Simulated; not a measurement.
## C: single-point calculation

The run: single-point calculation of C (slab, 16 atoms in the cell). Method and program: DFT, PBEsol, plane waves, PAW, no spin polarisation.

The structure derives from an entry of the Crystallography Open Database. Figures and captions count atoms from 1; the log counts them from 0 in places.

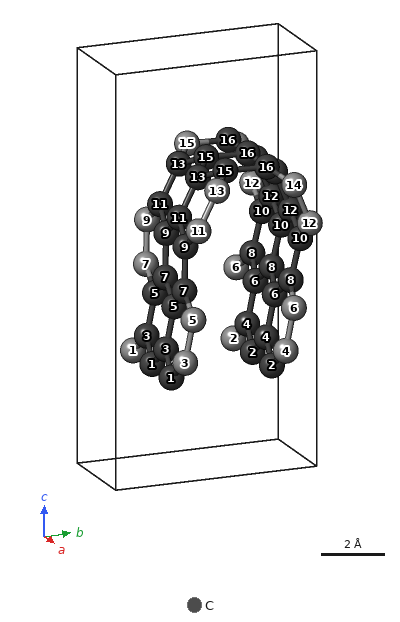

Fig. 1: The structure (ball-and-stick view of the 2 × 1 repeat of the cell, with the vacuum cut short, seen slightly off an axis; neighbours outside the cell are drawn fainter; atoms are numbered from 1 in the order of the input). An atom can appear more than once, as a periodic image.

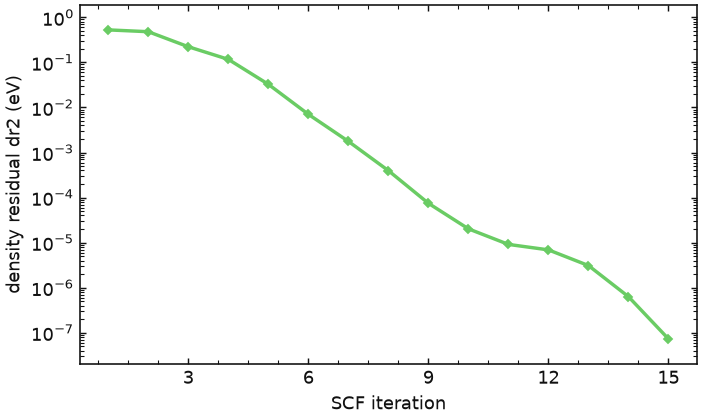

Fig. 2: Convergence of the self-consistent field: density residual dr2 against the SCF iteration. The residual falls at every step.

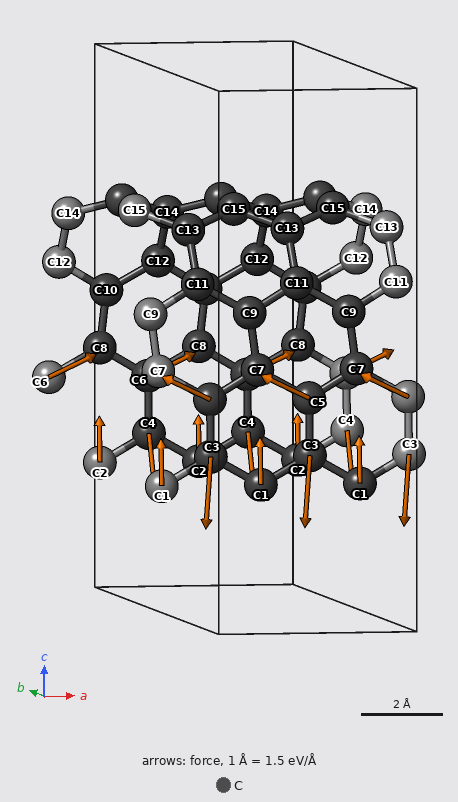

Fig. 3: Forces on the atoms as orange arrows (ball-and-stick view of the 2 × 1 repeat of the cell, with the vacuum cut short, seen slightly off an axis; neighbours outside the cell are drawn fainter; atoms are numbered from 1 in the order of the input); the smallest are left out. The largest act on C3 (2.74 eV/Å); C4 (2.59 eV/Å); C5 (2.22 eV/Å); C6 (2.17 eV/Å), among others. The geometry is not a stationary point of this energy.

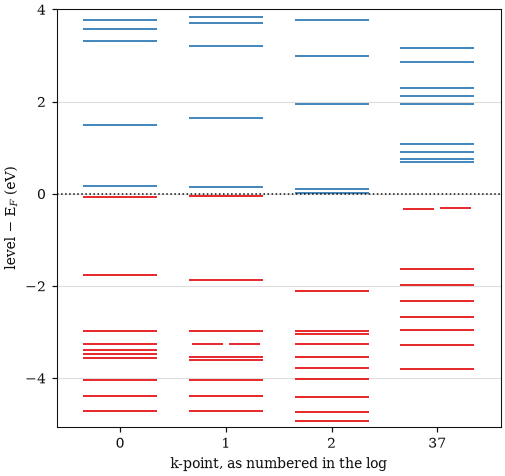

Fig. 4: Kohn–Sham levels near the Fermi level (dotted) at the few k-points that the log prints; levels within 0.02 eV of each other stand side by side. The system is metallic on the full mesh.

The input and output of the run follow.

Input file
```yaml
crystal:
  lattice:
    - [2.458910253, 0.0, 0.0]
    - [-2.458910253, 7.3348995022, 0.0]
    - [0.0, 0.0, 21.9639274826]
  atoms:
    - { symbol: C, position: [0.7967867856, 0.2967867856, 0.3414689839] }
    - { symbol: C, position: [0.7967867856, 0.7967867856, 0.3414689839] }
    - { symbol: C, position: [0.3155952826, 0.3155952826, 0.3731705532] }
    - { symbol: C, position: [0.3155952826, 0.8155952826, 0.3731705532] }
    - { symbol: C, position: [0.3529778196, 0.3529778196, 0.4365891382] }
    - { symbol: C, position: [0.3529778196, 0.8529778196, 0.4365891382] }
    - { symbol: C, position: [0.8369841217, 0.3573216815, 0.4692781981] }
    - { symbol: C, position: [0.9011591283, 0.880688758, 0.4680007166] }
    - { symbol: C, position: [0.7734875095, 0.3687404362, 0.5338568717] }
    - { symbol: C, position: [1.0134472712, 0.9172060751, 0.5315425915] }
    - { symbol: C, position: [0.2708673347, 0.3862440869, 0.5662750911] }
    - { symbol: C, position: [0.5317841894, 0.9150076469, 0.564545908] }
    - { symbol: C, position: [0.2902644538, 0.4773284849, 0.6236157879] }
    - { symbol: C, position: [0.5290435574, 0.837880845, 0.6242122763] }
    - { symbol: C, position: [0.8524974747, 0.5603354935, 0.6420552156] }
    - { symbol: C, position: [0.9669591541, 0.7551783585, 0.6429428425] }
basis:
  ecutwfc: 420
  xc_grid: 4
kpoints:
  mp_grid: { grid: [15, 5, 1] }
hamiltonian:
  xc: pbesol
scf:
  occupations: { method: gaussian, width: 0.05 }
output:
  forces: true
  eigenvalues: true
efield:
  axis: 3
  dipole_correction: true
  ramp_width: 0.04
```

Launched with:
```bash
dft run input.yaml --threads 2 --pin off --max-ram 5120MiB --backend cpu --events-out ev --progress --plain --runs-dir out
```

Output
```
Engine: dft, aarch64-unknown-linux-gnu
Pseudopotentials: kind: paw
Pseudopotential: C, paw, valence charge 4, recommended cutoff 420 eV (normal), C.paw
Functional definition: PBEsol
  exchange = pbesol_x
  correlation = pbesol_c
Crystal: 16 atoms, lattice volume = 396.138 Å³
Basis set: ecut = 420 eV, 7697 PW (Γ), exchange–correlation on 72×216×600 points (64 copies of the dense FFT grid, shifted against one another)
Bands: 48, of which v1, the nominal top of the filled ones, is band 32 counted from 1 (31 counted from 0)
Symmetry: 1 space group operations
Space group: P1 (ITA 1), of the structure as read, at distance tolerance 7.3e-5 Å
k-points: 38 of 75 (time reversal used)
Non-local potential: C, projectors of the file, l = 0: 2, l = 1: 2, l = 2: 1
PAW form: soft (Blöchl's): semilocal exchange-correlation on the pseudo side does not see the compensation charge
PAW frozen core: C, regenerated for the run's functional, and the local potential with it (the file was generated under x = pbe(κ = 0.804, μ = 0.2195149727645171), c = pbe(β = 0.06672455060314922))
PAW one-centre angular grid: C, 110 points (default); XC on 64 Gauss nodes
Initial density: superposition of atomic densities (neutral atoms: chi_scale 0, normalization atom), corrected by the library's trained network
Initial wavefunctions: pseudopotential atomic-orbital guess
Functional: x = pbesol(κ = 0.804, μ = 0.12345679012345678), c = pbesol(β = 0.046)
SCF iter   1: F=—  HF=-3936.037057 eV  |F-HF|=—  |Δ(HF+E_count)|=         —  Δρ=1.36e-2  dr2=5.28e-1  ethr=1.77e-3  p=0.362 e·Å  D=1.65e-1 V/Å  ΔV_dip=-3.63 eV  dr2_dipole=8.15e-4  V_vac-E_F(+/−)=3.94/7.57 eV  ⟨swp⟩=13.8  Hψ=13261  notcnv=0  defer=241
efield: sawtooth ramp at fractional position 0.9722 (placed from the atoms, in the widest stretch of the axis that holds none; the zero of the levels goes with the place), width 0.0400; the density the first Hamiltonian is built on has a dipole p = 0.362 e·Å; the dipole correction subtracts the counter field D = 1.65e-1 V/Å, which shifts the + side's vacuum level by -3.63 eV against the − side's; the planar-averaged density in the ramp window peaks in size at 1.2e-4 e/Å³
preconditioner: auto → LDOS  [metal: Δε(μ)=0.007 eV  Ē_g=13.621 eV  σ=0.050 eV  W_gap=0.08  n_scr=54 (ndim 8)  ℏωp=14.9 eV  f_vac=0.577  D(μ)=8.63/eV (n_scr^D=52)  β→1.0]
SCF iter   2: F=—  HF=-3935.976235 eV  |F-HF|=—  |Δ(HF+E_count)|=   6.08e-2  Δρ=7.84e-3  dr2=4.81e-1  ethr=8.24e-4  p=0.255 e·Å  D=1.16e-1 V/Å  ΔV_dip=-2.56 eV  dr2_dipole=4.89e-2  V_vac-E_F(+/−)=4.59/7.15 eV  ⟨swp⟩=2.7  Hψ=3370  notcnv=0  defer=348
SCF iter   3: F=—  HF=-3935.934912 eV  |F-HF|=—  |Δ(HF+E_count)|=   4.13e-2  Δρ=5.39e-3  dr2=2.23e-1  ethr=7.52e-4  p=0.256 e·Å  D=1.17e-1 V/Å  ΔV_dip=-2.57 eV  dr2_dipole=2.60e-2  V_vac-E_F(+/−)=4.45/7.02 eV  ⟨swp⟩=2.7  Hψ=2427  notcnv=0  defer=348
SCF iter   4: F=—  HF=-3935.931896 eV  |F-HF|=—  |Δ(HF+E_count)|=   3.02e-3  Δρ=3.60e-3  dr2=1.17e-1  ethr=3.49e-4  p=0.230 e·Å  D=1.05e-1 V/Å  ΔV_dip=-2.31 eV  dr2_dipole=1.33e-2  V_vac-E_F(+/−)=4.47/6.78 eV  ⟨swp⟩=2.8  Hψ=2496  notcnv=0  defer=348
SCF iter   5: F=—  HF=-3935.919060 eV  |F-HF|=—  |Δ(HF+E_count)|=   1.28e-2  Δρ=1.67e-3  dr2=3.27e-2  ethr=1.83e-4  p=0.220 e·Å  D=1.01e-1 V/Å  ΔV_dip=-2.21 eV  dr2_dipole=5.41e-3  V_vac-E_F(+/−)=4.41/6.62 eV  ⟨swp⟩=2.0  Hψ=2470  notcnv=0  defer=348
SCF iter   6: F=—  HF=-3935.914685 eV  |F-HF|=—  |Δ(HF+E_count)|=   4.38e-3  Δρ=7.55e-4  dr2=7.05e-3  ethr=5.10e-5  p=0.221 e·Å  D=1.01e-1 V/Å  ΔV_dip=-2.21 eV  dr2_dipole=1.42e-3  V_vac-E_F(+/−)=4.38/6.59 eV  ⟨swp⟩=2.1  Hψ=2789  notcnv=0  defer=348
SCF iter   7: F=—  HF=-3935.914456 eV  |F-HF|=—  |Δ(HF+E_count)|=   2.29e-4  Δρ=5.06e-4  dr2=1.77e-3  ethr=1.10e-5  p=0.229 e·Å  D=1.05e-1 V/Å  ΔV_dip=-2.30 eV  dr2_dipole=1.22e-4  V_vac-E_F(+/−)=4.38/6.68 eV  ⟨swp⟩=2.8  Hψ=2701  notcnv=0  defer=349
SCF iter   8: F=—  HF=-3935.914287 eV  |F-HF|=—  |Δ(HF+E_count)|=   1.69e-4  Δρ=2.31e-4  dr2=3.96e-4  ethr=2.77e-6  p=0.238 e·Å  D=1.09e-1 V/Å  ΔV_dip=-2.39 eV  dr2_dipole=3.16e-10  V_vac-E_F(+/−)=4.36/6.74 eV  ⟨swp⟩=2.0  Hψ=2452  notcnv=0  defer=349
SCF iter   9: F=—  HF=-3935.914308 eV  |F-HF|=—  |Δ(HF+E_count)|=   2.10e-5  Δρ=1.13e-4  dr2=7.46e-5  ethr=6.19e-7  p=0.240 e·Å  D=1.09e-1 V/Å  ΔV_dip=-2.40 eV  dr2_dipole=1.69e-6  V_vac-E_F(+/−)=4.37/6.77 eV  ⟨swp⟩=2.0  Hψ=2316  notcnv=0  defer=349
SCF iter  10: F=—  HF=-3935.914172 eV  |F-HF|=—  |Δ(HF+E_count)|=   1.36e-4  Δρ=6.09e-5  dr2=2.02e-5  ethr=1.17e-7  p=0.241 e·Å  D=1.10e-1 V/Å  ΔV_dip=-2.42 eV  dr2_dipole=5.26e-8  V_vac-E_F(+/−)=4.37/6.79 eV  ⟨swp⟩=2.2  Hψ=2509  notcnv=0  defer=349
SCF iter  11: F=—  HF=-3935.914176 eV  |F-HF|=—  |Δ(HF+E_count)|=   4.70e-6  Δρ=3.94e-5  dr2=9.11e-6  ethr=3.16e-8  p=0.241 e·Å  D=1.10e-1 V/Å  ΔV_dip=-2.42 eV  dr2_dipole=3.54e-8  V_vac-E_F(+/−)=4.37/6.79 eV  ⟨swp⟩=2.7  Hψ=2549  notcnv=0  defer=349
SCF iter  12: F=—  HF=-3935.914177 eV  |F-HF|=—  |Δ(HF+E_count)|=   1.15e-6  Δρ=3.21e-5  dr2=6.89e-6  ethr=1.42e-8  p=0.241 e·Å  D=1.10e-1 V/Å  ΔV_dip=-2.42 eV  dr2_dipole=5.32e-10  V_vac-E_F(+/−)=4.37/6.79 eV  ⟨swp⟩=2.2  Hψ=2123  notcnv=0  defer=349
SCF iter  13: F=—  HF=-3935.914177 eV  |F-HF|=—  |Δ(HF+E_count)|=   5.61e-8  Δρ=2.15e-5  dr2=3.09e-6  ethr=1.08e-8  p=0.241 e·Å  D=1.10e-1 V/Å  ΔV_dip=-2.42 eV  dr2_dipole=1.31e-8  V_vac-E_F(+/−)=4.37/6.79 eV  ⟨swp⟩=1.2  Hψ=1624  notcnv=0  defer=349
SCF iter  14: F=—  HF=-3935.914178 eV  |F-HF|=—  |Δ(HF+E_count)|=   4.72e-7  Δρ=1.04e-5  dr2=6.29e-7  ethr=4.83e-9  p=0.241 e·Å  D=1.10e-1 V/Å  ΔV_dip=-2.42 eV  dr2_dipole=1.00e-8  V_vac-E_F(+/−)=4.37/6.79 eV  ⟨swp⟩=2.1  Hψ=2228  notcnv=0  defer=349
SCF iter  15: F=-3935.914179 eV  HF=-3935.914178 eV  |F-HF|=3.72e-7  |Δ(HF+E_count)|=   3.23e-7  Δρ=3.51e-6  dr2=7.26e-8  ethr=1.56e-10  p=0.241 e·Å  D=1.10e-1 V/Å  ΔV_dip=-2.42 eV  dr2_dipole=5.92e-9  V_vac-E_F(+/−)=4.37/6.79 eV  ⟨swp⟩=22.4  Hψ=12558  notcnv=0
SCF 1 converged in 15 iterations: F = -3935.914179 eV  dr2 = 7.26e-8
  greatest PAW one-centre occupation: 0.697 electrons in one spin orbital (limit 2), on the C atom at site 1 (counted from 0), in its partial waves of l = 0
SCF converged after 15 iterations
Free energy (F): -3935.914179 eV
Harris-Foulkes:  -3935.914178 eV  (|F-HF|=3.72e-7)
Internal energy: -3935.901971 eV  (E = F + TS)
E sigma→0 (E₀):  -3935.908075 eV
Entropy (-TS):   -0.012207 eV (-0.763 meV/atom)
Fermi energy:    -1.110658 eV
Dipole field:    D = 0.110168 V/Å  (p = 0.241180 e·Å, saw-weighted, corrected)
Work function:   Φ+ = 4.3701 eV   Φ− = 6.7899 eV
Levels:          The Fermi level and band energies are counted from a zero that moves with the ramp; work functions are not
--- Per-component energies (eV) ---
  E_band       = -633.690748
  E_kinetic    = 1437.464940
  E_local      = -33021.330349  (includes V_loc(G=0)·N_el)
  E_nonlocal   = 439.273226
  E_hartree    = 15778.992414
  E_xc         = -755.025994
  E_vxc        = -937.763511  (∫ρ·V_xc dr)
  E_paw        = -1525.516306  (= ΣΔE_a)
  E_vpaw       = -108.421351  (= ΣTr[D̂ρ^β])
  E_aug_tail   = 0.000128  (compensation charges beyond the density's cutoff)
  E_efield     = 0.013285  (sawtooth field / dipole correction)
  E_vefield    = -0.878293  (∫n·V_field dr)
  E_ewald      = 13709.889078
  E_core_change = 0.337608  (= ΣΔE_core)
  E_smearing   = -0.012207  (= −TS)
  E_closure    = -0.000000  (closes the sum)
  Σ components = -3935.914179   (vs F -3935.914179, Δ=0.00e0)
--- Forces (eV/Å), atoms counted from 1 ---
  atom   1  C     -0.00926303     0.27505929     1.77719582
  atom   2  C      0.00939930     0.34609923     1.72380098
  atom   3  C     -0.20370832    -0.12916165    -2.73121475
  atom   4  C      0.20520413    -0.67010436    -2.49438263
  atom   5  C     -1.87188207    -0.65498516     1.00841574
  atom   6  C      1.86994341     0.83091520     0.71777850
  atom   7  C     -0.00114488    -0.00521483     0.00296941
  atom   8  C      0.00255513     0.00439887     0.00340036
  atom   9  C      0.00340646     0.00140045    -0.00277420
  atom  10  C     -0.00361697    -0.00150555    -0.00687366
  atom  11  C     -0.00388778     0.00202409    -0.00002700
  atom  12  C     -0.00087616     0.00299541    -0.00734271
  atom  13  C     -0.00056440     0.00453788     0.00135025
  atom  14  C      0.00683038    -0.00590059     0.01222972
  atom  15  C      0.00743628    -0.00379257    -0.00604470
  atom  16  C     -0.00979810     0.00327273     0.00159272
  max |Σ_I F_I| component: 7.38e-5 eV/Å
--- Band table (eV; the first three rows and the last of 38) ---
  k-point 0: bands = ["-21.1629", "-20.3357", "-19.9931", "-19.2022", "-18.4844", "-17.4227", "-16.4220", "-15.5448", "-13.4437", "-12.1915", "-10.7346", "-9.5928", "-9.2673", "-8.4305", "-7.7203", "-7.5651", "-7.4522", "-7.0607", "-6.7806", "-6.6036", "-6.3804", "-6.1828", "-5.8201", "-5.4963", "-5.1548", "-4.6645", "-4.5917", "-4.4912", "-4.3703", "-4.0979", "-2.8765", "-1.1868", "-0.9360", "0.3843", "2.2035", "2.4624", "2.6580", "2.9525", "3.1740", "4.1140", "4.7631", "4.9395", "5.3032", "5.3327", "5.6068", "5.7843", "6.2564", "6.2785"]
  k-point 1: bands = ["-21.1534", "-20.3723", "-19.9603", "-19.2241", "-18.4554", "-17.4431", "-16.4020", "-15.5661", "-13.4277", "-12.2053", "-10.7192", "-9.5369", "-9.2751", "-8.4122", "-7.8196", "-7.5298", "-7.4535", "-7.0569", "-6.8853", "-6.6502", "-6.2617", "-6.1688", "-5.8339", "-5.5045", "-5.1503", "-4.7124", "-4.6526", "-4.3751", "-4.3601", "-4.0930", "-2.9910", "-1.1612", "-0.9591", "0.5370", "2.0941", "2.6036", "2.7237", "2.9870", "3.4284", "4.2458", "4.6707", "4.8022", "5.1349", "5.3386", "5.5518", "5.8923", "6.2559", "6.3111"]
  k-point 2: bands = ["-21.1369", "-20.4244", "-19.9141", "-19.2590", "-18.4089", "-17.4774", "-16.3684", "-15.6021", "-13.4016", "-12.2279", "-10.6943", "-9.4370", "-9.2762", "-8.4390", "-7.9047", "-7.4607", "-7.4288", "-7.1466", "-7.0438", "-6.6741", "-6.1946", "-6.0405", "-5.8518", "-5.5219", "-5.1391", "-4.8903", "-4.6445", "-4.3774", "-4.1494", "-4.0852", "-3.2109", "-1.1002", "-1.0164", "0.8333", "1.8734", "2.6521", "3.0535", "3.1554", "3.8296", "4.1605", "4.6637", "4.7844", "5.1633", "5.3675", "5.6717", "5.8131", "5.8899", "6.2423"]
  k-point 37: bands = ["-17.3730", "-16.7520", "-16.4279", "-16.2360", "-15.8335", "-15.4466", "-14.8800", "-14.3559", "-14.1921", "-13.6333", "-13.4803", "-12.7843", "-12.6573", "-12.1521", "-11.7556", "-11.1950", "-10.0161", "-9.2680", "-9.1501", "-8.6297", "-8.3447", "-7.5883", "-6.8734", "-4.9028", "-4.3951", "-4.0567", "-3.7824", "-3.4352", "-3.0989", "-2.7394", "-1.4382", "-1.4233", "-0.4221", "-0.3658", "-0.2075", "-0.0328", "0.8415", "1.0188", "1.1823", "1.7399", "2.0624", "5.3311", "5.8107", "7.1803", "7.3479", "7.9588", "8.1855", "8.6391"]
```

Summary

```tsv
quantity	value
outcome	converged
electrons treated	64
free energy	−3935.9142 eV
Fermi energy	−1.111 eV
gap on the k-point mesh	none (metallic)
largest force (length of the vector)	2.742 eV/Å
hardware	2 threads of Arm Neoverse V1, 24 GiB of memory available, shared host
wall time	55 s (CPU time 1.8 min)
peak memory	1.1 GiB
```

Settings chosen away from the usual ones: basis.xc_grid set to 4.
